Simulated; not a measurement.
**Sr2Ta2O7 (Cmcm): spin-orbit coupling beyond the local functionals**

How far does spin-orbit coupling move the gap of Sr2Ta2O7 (Cmcm)?

Method: density functionals with and without spin-orbit coupling, plane waves, PAW.

### Step 1. Starting point

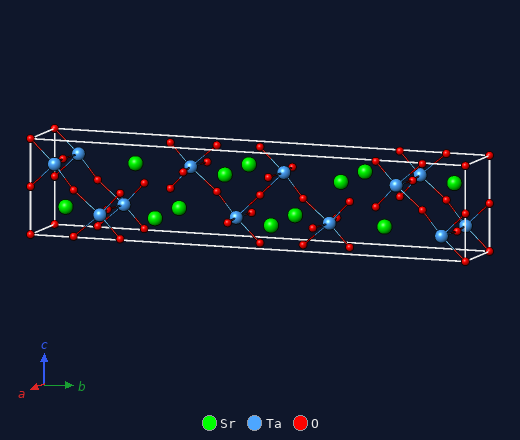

The cell as given, slightly off an axis (strontium green, tantalum blue, oxygen red). This picture shows the conventional cell, with its axes. Some periodic images of atoms are drawn too.

The cell and positions are those that the Materials Project relaxed with its own functionals (PBE, PBE+U or r2SCAN), kept fixed. Spin-orbit coupling is left out unless a step names it. The default PAW set here is soft_2. Its files were made with PBE.

### Step 2. HSE06, 4×4×2 mesh

This step: DFT, HSE06, plane waves, PAW.

Contents of input.yaml:

```yaml
crystal:
  lattice:
    - [1.98040119, -13.6865885, 0.0]
    - [1.98040119, 13.6865885, 0.0]
    - [0.0, 0.0, 5.7114251]
  atoms:
    - { symbol: Sr, position: [0.28630084, 0.71369916, 0.75] }
    - { symbol: Sr, position: [0.71369916, 0.28630084, 0.25] }
    - { symbol: Sr, position: [0.44684556, 0.55315444, 0.25] }
    - { symbol: Sr, position: [0.55315444, 0.44684556, 0.75] }
    - { symbol: Ta, position: [0.84052799, 0.15947201, 0.25] }
    - { symbol: Ta, position: [0.15947201, 0.84052799, 0.75] }
    - { symbol: Ta, position: [0.94508996, 0.05491004, 0.75] }
    - { symbol: Ta, position: [0.05491004, 0.94508996, 0.25] }
    - { symbol: O, position: [0.0, 0.0, 0.0] }
    - { symbol: O, position: [0.0, 0.0, 0.5] }
    - { symbol: O, position: [0.54672489, 0.45327511, 0.25] }
    - { symbol: O, position: [0.45327511, 0.54672489, 0.75] }
    - { symbol: O, position: [0.90089705, 0.09910295, 0.0081092] }
    - { symbol: O, position: [0.09910295, 0.90089705, 0.9918908] }
    - { symbol: O, position: [0.09910295, 0.90089705, 0.5081092] }
    - { symbol: O, position: [0.90089705, 0.09910295, 0.4918908] }
    - { symbol: O, position: [0.79384552, 0.20615448, 0.48829209] }
    - { symbol: O, position: [0.20615448, 0.79384552, 0.51170791] }
    - { symbol: O, position: [0.20615448, 0.79384552, 0.98829209] }
    - { symbol: O, position: [0.79384552, 0.20615448, 0.01170791] }
    - { symbol: O, position: [0.35098329, 0.64901671, 0.25] }
    - { symbol: O, position: [0.64901671, 0.35098329, 0.75] }
kpoints:
  mp_grid: { grid: [4, 4, 2] }
  band_path:
    path:
      - [0.0, 0.0, 0.0]
      - [-0.5, 0.5, 0.0]
      - [-0.25523427, 0.74476573, 0.0]
      - [0.25523427, 0.25523427, 0.0]
      - [0.0, 0.0, 0.5]
      - [0.25523427, 0.25523427, 0.5]
      - [-0.25523427, 0.74476573, 0.5]
      - [-0.5, 0.5, 0.5]
    npoints: 1
hamiltonian:
  xc: hse06
scf:
  occupations: { method: fixed }
  n_extra_bands: 11
output:
  eigenvalues: true
```

Started as:

```
> dft run input.yaml --threads 24 --pin off --max-ram 82944MiB --backend cuda --events-out ev --progress --plain --runs-dir out --devices 1 --max-vram 78GiB
```

Numbers of over 12 decimals in the logs are rounded to 6 here.

The log of the run:

```text
basis.fft_grid_basis auto: the FFT boxes are laid along the combinations [[1, 1, 0], [0, 1, 0], [0, 0, 1]] of the cell's own vectors, 3.961, 13.829 and 5.711 Å long. The dense box has 27×96×40 points. Along the cell's own vectors, as sized, it would have 96×96×40, 3.56 times as many. Of the 8 symmetry operations that the crystal satisfies within crystal.symmetry.tolerance (time reversal apart; of a slab, those that k [...]
scf.n_extra_bands = 11 over 88 filled bands (N_el = 176.0): the run solves 99 bands
GPUs: using 1 of 1 available (devices: 1).
Engine: dft, aarch64-unknown-linux-gnu
Pseudopotentials: kind: paw
Pseudopotential: Sr, paw, valence charge 10, recommended cutoff 420 eV (normal), Sr.paw
Pseudopotential: Ta, paw, valence charge 13, recommended cutoff 420 eV (normal), Ta.paw
Pseudopotential: O, paw, valence charge 6, recommended cutoff 420 eV (normal), O.paw
Functional definition: HSE06
  parameter a = 0.25
  parameter omega = 0.11/bohr
  exchange = pbe_x - a*pbe_x_sr(omega) + a*exact_x_sr(omega)
  correlation = pbe_c
davidson cushion auto → on  (no smearing: the cushion is to keep the highest requested band from converging to the state above it; pin scf.eigensolver.cushion to override)
[...]
Crystal: 22 atoms, lattice volume = 309.616 Å³
Basis set: ecut = 420 eV, 6073 PW (Γ), FFT grids on a1+a2, a2, a3
Bands: 99, of which v1, the nominal top of the filled ones, is band 88 counted from 1 (87 counted from 0)
Symmetry: 8 space group operations
Space group: Cmcm (ITA 63), of the structure as read, at distance tolerance 6.8e-5 Å
k-points: 14 of 32
Non-local potential: Sr, projectors of the file, l = 0: 3, l = 1: 2, l = 2: 2
Non-local potential: Ta, projectors of the file, l = 0: 3, l = 1: 2, l = 2: 2, l = 3: 1
Non-local potential: O, projectors of the file, l = 0: 2, l = 1: 2, l = 2: 1
PAW form: soft (Blöchl's): semilocal exchange-correlation on the pseudo side does not see the compensation charge
PAW frozen core: Sr, regenerated for the run's functional, and the local potential with it (the file was generated under x = pbe(κ = 0.804, μ = 0.219515), c = pbe(β = 0.066725))
PAW frozen core: Ta, regenerated for the run's functional, and the local potential with it (the file was generated under x = pbe(κ = 0.804, μ = 0.219515), c = pbe(β = 0.066725))
PAW frozen core: O, regenerated for the run's functional, and the local potential with it (the file was generated under x = pbe(κ = 0.804, μ = 0.219515), c = pbe(β = 0.066725))
PAW one-centre angular grid: Sr, 110 points (default); XC on 64 Gauss nodes
PAW one-centre angular grid: Ta, 590 points (default); XC on 64 Gauss nodes
PAW one-centre angular grid: O, 110 points (default); XC on 96 Gauss nodes
[...]
preconditioner: auto → none  [insulator: Δε(μ)=3.079 eV  Ē_g=12.269 eV  n_scr=78 (ndim 8)  ℏωp=24.6 eV  f_vac=0.075]
SCF iter   2: F=—  HF=-61882.531172 eV  |F-HF|=—  |Δ(HF+E_count)|=   3.66e-3  Δρ=3.06e-3  dr2=3.08e-2  ethr=2.70e-5  ⟨swp⟩=5.7  Hψ=4823  notcnv=0
[...]
SCF iter   5: F=-61882.524973 eV  HF=-61882.524923 eV  |F-HF|=4.97e-5  |Δ(HF+E_count)|=   2.60e-4  Δρ=1.82e-4  dr2=4.55e-5  ethr=7.52e-7  ⟨swp⟩=3.9  Hψ=3507  notcnv=0
[...]
hybrid outer 1: dexx = +8.897e-2 eV, tail = 1.17e-4 eV
[...]
SCF 3 converged in 5 iterations: F = -61892.850920 eV  dr2 = 1.48e-8
hybrid outer 2: dexx = +2.642e-6 eV, tail = 6.29e-8 eV, Δε = 3.84e-3 eV (about 9.66e-5 eV left of the loop's levels)
[...]
Harris-Foulkes:  -61892.850920 eV  (|F-HF|=7.92e-9)
Internal energy: -61892.850920 eV  (E = F + TS)
E sigma→0 (E₀):  -61892.850920 eV
Fermi energy:    7.281749 eV
--- Per-component energies (eV) ---
  E_band       = -1484.646251
  E_kinetic    = 4903.868872
  E_local      = -12053.704334  (includes V_loc(G=0)·N_el)
  E_nonlocal   = 1526.607349
  E_hartree    = 4195.008291
  E_xc         = -2082.618368
  E_vxc        = -2217.600083  (∫ρ·V_xc dr)
  E_exx        = -511.275130  (= α·E_x^exact, valence–valence)
  E_paw        = -46600.470033  (= ΣΔE_a)
  E_vpaw       = -1011.316225  (= ΣTr[D̂ρ^β])
  E_aug_tail   = 0.034688  (compensation charges beyond the density's cutoff)
  E_ewald      = -11255.029013
  E_core_change = -15.273242  (= ΣΔE_core)
  E_smearing   = -0.000000  (= −TS)
  E_closure    = -0.000000  (closes the sum)
  Σ components = -61892.850920   (vs F -61892.850920, Δ=0.00e0)
--- Band table (eV; the first three rows and the last of 14) ---
  k-point 0: bands = ["-63.2694", "-63.2692", "-62.8349", "-62.8349", "-28.5099", "-28.4811", "-28.4616", "-28.4458", "-28.4418", "-28.4301", "-28.1045", "-28.1006", "-28.0756", "-28.0752", "-27.9765", "-27.9764", "-27.2136", "-27.1985", "-26.6148", "-26.5780", "-12.1123", "-11.9532", "-11.5943", "-11.5280", "-11.1268", "-11.0108", "-10.8738", "-10.7913", "-10.7119", "-10.5482", "-10.3936", "-10.3278", "-10.2116", "- [...]
  k-point 1: bands = ["-63.2693", "-63.2693", "-62.8349", "-62.8349", "-28.5089", "-28.5089", "-28.4439", "-28.4439", "-28.4398", "-28.4398", "-28.1011", "-28.1011", "-28.0768", "-28.0768", "-27.9764", "-27.9764", "-27.1977", "-27.1977", "-26.5951", "-26.5951", "-12.1422", "-12.1422", "-11.5792", "-11.5792", "-11.1199", "-11.1199", "-10.8271", "-10.8271", "-10.6256", "-10.6256", "-10.2367", "-10.2367", "-10.0888", "- [...]
  k-point 2: bands = ["-63.2691", "-63.2688", "-62.8345", "-62.8345", "-28.5098", "-28.5061", "-28.5029", "-28.4775", "-28.4574", "-28.4262", "-28.0996", "-28.0971", "-28.0721", "-28.0718", "-28.0356", "-28.0355", "-27.2008", "-27.1897", "-26.5976", "-26.5715", "-11.8271", "-11.5062", "-11.3040", "-11.1976", "-10.9544", "-10.8727", "-10.7556", "-10.6460", "-10.6165", "-10.5533", "-10.5409", "-10.2636", "-10.1925", "- [...]
  k-point 13: bands = ["-63.2693", "-63.2693", "-62.8349", "-62.8349", "-28.5089", "-28.5089", "-28.4439", "-28.4439", "-28.4398", "-28.4398", "-28.1011", "-28.1011", "-28.0767", "-28.0767", "-27.9764", "-27.9764", "-27.1977", "-27.1977", "-26.5951", "-26.5951", "-12.1415", "-12.1415", "-11.5800", "-11.5800", "-11.1255", "-11.1255", "-10.8514", "-10.8514", "-10.5192", "-10.5192", "-10.3636", "-10.3636", "-10.0384", " [...]
```

It took 24 s on 1 × NVIDIA GB200 (shared by 2 runs) with 24 threads of Arm Neoverse V2, shared host; peak memory 3 GiB.

This step gave:

- gap: 4.426 eV
- valence top at: Γ
- conduction bottom at: Γ
- least direct gap: 4.426 eV
- exact-exchange fraction: 0.25

The gap is direct, at Γ.

### Step 3. HSE06+SOC, 4×4×2 mesh

The many-body steps leave out spin-orbit coupling, so its effect is taken from a two-component run, with twice the bands.

This step: DFT, HSE06 with spin-orbit coupling, plane waves, PAW.

Edit input.yaml of step 2 so:

```diff
@@ -45,3 +45,6 @@
   occupations: { method: fixed }
-  n_extra_bands: 11
+  n_extra_bands: 22
+magnetization:
+  noncollinear: true
+  spin_orbit: true
 output:
```

The log of the run:

```text
[...]
GPUs: using 1 of 1 available (devices: 1).
[...]
non-collinear run that drives no moment, with spin-orbit: no starting moment large enough to seed its density (crystal.atoms[].spin), no starting occupations that ask for one, no magnetisation constraint and no magnetic field, so the semilocal B_xc is pinned to zero
[...]
Crystal: 22 atoms, lattice volume = 309.616 Å³
Basis set: ecut = 420 eV, 6073 PW (Γ), FFT grids on a1+a2, a2, a3
Bands: 198, of which v1, the nominal top of the filled ones, is band 176 counted from 1 (175 counted from 0)
Symmetry: 8 space group operations + 8 with time reversal
[...]
k-points: 14 of 32
Projection manifold: j_resolved (fully-relativistic pseudo-atomic orbitals)
[...]
hybrid outer 1: dexx = +8.920e-2 eV, tail = 1.11e-4 eV
[...]
SCF 3 converged in 5 iterations: F = -61909.319803 eV  dr2 = 1.47e-8
[...]
```

The job ended after 63 s (1 × NVIDIA GB200 (shared by 2 runs) with 24 threads; peak memory 7.5 GiB; 12 min of CPU time).

Numbers from this step:

```
gap                     : 4.392 eV
valence top at          : Γ
conduction bottom at    : Γ
least direct gap        : 4.392 eV
exact-exchange fraction : 0.25
```

The gap stands −0.03 eV against HSE06.

### Step 4. Together

Times are wall times on 1 × NVIDIA GB200 (shared by 2 runs) with 24 threads of Arm Neoverse V2, shared host, good to a factor of about two.

```tsv
level	gap (eV)	with coupling (eV)	change (eV)	time	with coupling
HSE06	4.43	4.39	−0.03	24 s	63 s
```

### Step 5. What came out

- HSE06: 4.43 eV
- HSE06+SOC: 4.39 eV

In words: Spin-orbit coupling changes the gap by −0.03 eV and the least direct gap by −0.03 eV.

[Paths, hosts, dates, memory and timing lines, banners, echoed tables and standing remarks are left out of the program output.]

[Logs are printed without paths, hosts, clocks, repeated set-up lines and the standing remarks that a program may print on its own settings, such as how far it seeks lower states.]

[Runs of the session that timed out or met a known fault of the program may be left out.]

[Cells called generated may have been cut or substituted from an entry of the Crystallography Open Database or the Materials Project.]

[Hosts, paths, dates, database ids (printed as entryN), source tags and the programs' standing remarks are cut or masked in the printed files.]
